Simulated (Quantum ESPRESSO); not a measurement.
# Energy-loss spectra of AlAs at finite momentum, part 2 of 2

What would EELS show for AlAs at finite q?

Quantum ESPRESSO 7.5; DFT, PBE, plane waves with norm-conserving potentials (PseudoDojo), scalar-relativistic, Liouville-Lanczos linear response at finite momentum transfer.

So far. Step 2 (Ground state): There is a gap, 1.55 eV on this mesh (points off the mesh can give less).

### 4. Loss function, TDDFT (continued)

The loss function −Im 1/ε(q,E), q = 0.30 Å⁻¹ has structure finer than the step of the table below, so its rows give means over 5 eV, whole bins alone (the curve runs from 0 to 40 eV). Peaks (eV: height): 15.8: 3.59.

|q| = 0.30 Å⁻¹. The momentum lies along (1.00, 0.00, 0.00); sum at mesh points, not converged in k. The loss function −Im 1/ε(q,E), q = 0.30 Å⁻¹ by energy loss; means over each step:

| energy loss (eV) | loss function −Im 1/ε(q,E), q = 0.30 Å⁻¹ |
| --- | --- |
| 5 | 0.0498 |
| 10 | 0.386 |
| 15 | 2.36 |
| 20 | 0.856 |
| 25 | 0.196 |
| 30 | 0.0618 |
| 35 | 0.0346 |

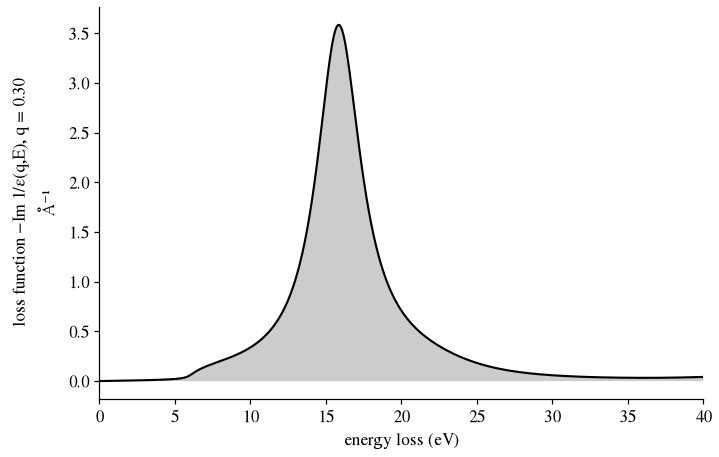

Loss function −Im 1/ε(q,E), q = 0.30 Å⁻¹, plotted against energy loss.

### 5. Loss function, RPA

At finite momentum transfer the loss function −Im 1/ε shows plasmons and single-particle transitions.

The input, eels.in:

```
&lr_input
  prefix = 'x'
  outdir = './tmp'
  restart = .false.
/
&lr_control
  calculator = 'lanczos'
  itermax = 300
  q1 = 0.19112
  q2 = 0.0
  q3 = 0.0
  approximation = 'RPA_with_CLFE'
  pseudo_hermitian = .true.
/
```

The input, spectrum.in:

```
&lr_input
  prefix = 'x'
  outdir = './tmp'
  eels = .true.
  itermax0 = 300
  itermax = 20000
  extrapolation = 'osc'
  epsil = 0.02205
  units = 1
  start = 0.0
  end = 40
  increment = 0.08
/
```

Started as:

```console
$ mpirun -n 4 turbo_eels.x -nk 4 -in eels.in
$ turbo_spectrum.x -in spectrum.in
```

The log of the run:

```text
[banner, memory and clock lines left out]

     IMPORTANT: XC functional enforced from input :
     Exchange-correlation= PBE
                           (   1   4   3   4   0   0   0)
     Any further DFT definition will be discarded

     G-vector sticks info

     I. Timrov, N. Vast, R. Gebauer, and S. Baroni,
     Electron energy loss and inelastic x-ray scattering cross sections
     from time-dependent density-functional perturbation theory
     Phys. Rev. B 88, 064301 (2013); ibid. 91, 139901 (2015).

     I. Timrov, N. Vast, R. Gebauer, and S. Baroni,
[...]
Lanczos iteration:    299
     alpha(00000299)=  0.000000
     beta (00000299)= 35.907952
     gamma(00000299)= 35.907952
     z1=       1  0.000000000000000E+00  0.000000000000000E+00

     Lanczos iteration:    300
     alpha(00000300)=  0.000000
     beta (00000300)= 36.209144
     gamma(00000300)= 36.209144
     z1=       1 -0.413891136967838E-02 -0.476579047425474E-13
     End of Lanczos iterations

     Finished linear response calculation...

                                        0.00s GPU  (     150 calls)
                                        0.00s GPU  (    4200 calls)

     US routines

     EELS routines
                                        0.00s GPU  (     150 calls)
```

Run time: 3.9 min. Hardware: 4 MPI ranks of Arm Neoverse V2, shared host; peak memory 0.2 GiB.

Numbers from this step:

| Quantity | Value |
| --- | --- |
| f-sum rule violated by | 61.79 % |
| centre of weight of the strongest loss peak in the window | 15.84 eV |

|q| = 0.30 Å⁻¹. The momentum lies along (1.00, 0.00, 0.00); sum at mesh points, not converged in k. Loss function −Im 1/ε(q,E), q = 0.30 Å⁻¹ against energy loss; read off at these points:

| energy loss (eV) | loss function −Im 1/ε(q,E), q = 0.30 Å⁻¹ |
| --- | --- |
| 0.00 | 0 |
| 2.50 | 0.00668 |
| 5.00 | 0.0213 |
| 7.50 | 0.177 |
| 10.00 | 0.349 |
| 12.50 | 0.844 |
| 15.00 | 2.76 |
| 15.84 | 3.21 |
| 17.50 | 1.92 |
| 20.00 | 0.728 |
| 22.50 | 0.393 |
| 25.00 | 0.229 |
| 27.50 | 0.128 |
| 30.00 | 0.0752 |
| 32.50 | 0.0494 |
| 35.00 | 0.0381 |
| 37.50 | 0.0362 |
| 40.00 | 0.0431 |

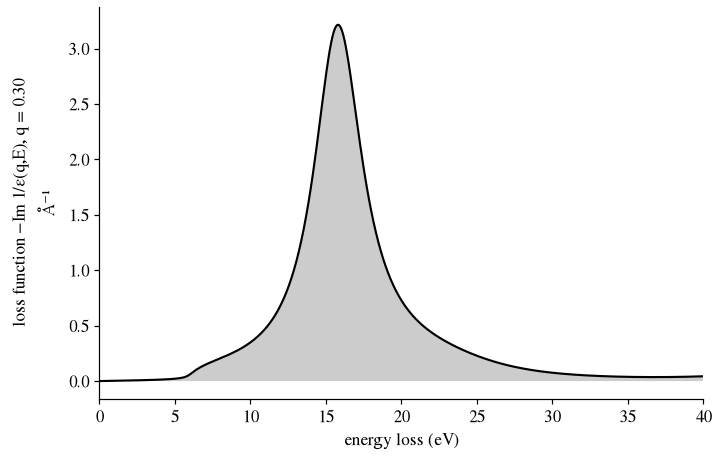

Loss function −Im 1/ε(q,E), q = 0.30 Å⁻¹ against energy loss.

The centre of weight of the strongest loss peak goes from 15.9 to 15.8 eV, at about the same cost.

### 6. Summary of results

```json
{
  "centre of weight of the strongest loss peak in the window (loss function, TDDFT, q = 0.30 per Å)": "15.9 eV",
  "centre of weight of the strongest loss peak in the window (loss function, RPA, q = 0.30 per Å)": "15.8 eV"
}
```

The centre of weight of the loss peak changes by under 1 % in “loss function, RPA”. At q = 0.30 Å⁻¹ the loss function has distinct maxima near 15.8 eV. Heights and fine structure depend on the k-mesh and the broadening typed, and on the length of the Lanczos chain. The window ends at 40 eV, and stronger loss can lie above it. Excitons are missing, and the PBE gap shifts the onset of loss.

[Machine, clock, banner and «Message from routine» lines are left out of the logs.]

[Logs are printed without paths, hosts, clocks, repeated set-up lines and the standing remarks that a program may print on its own settings, such as how far it seeks lower states.]

[Hosts, paths, dates, database ids (printed as entryN), source tags and the programs' standing remarks are cut or masked in the printed files.]
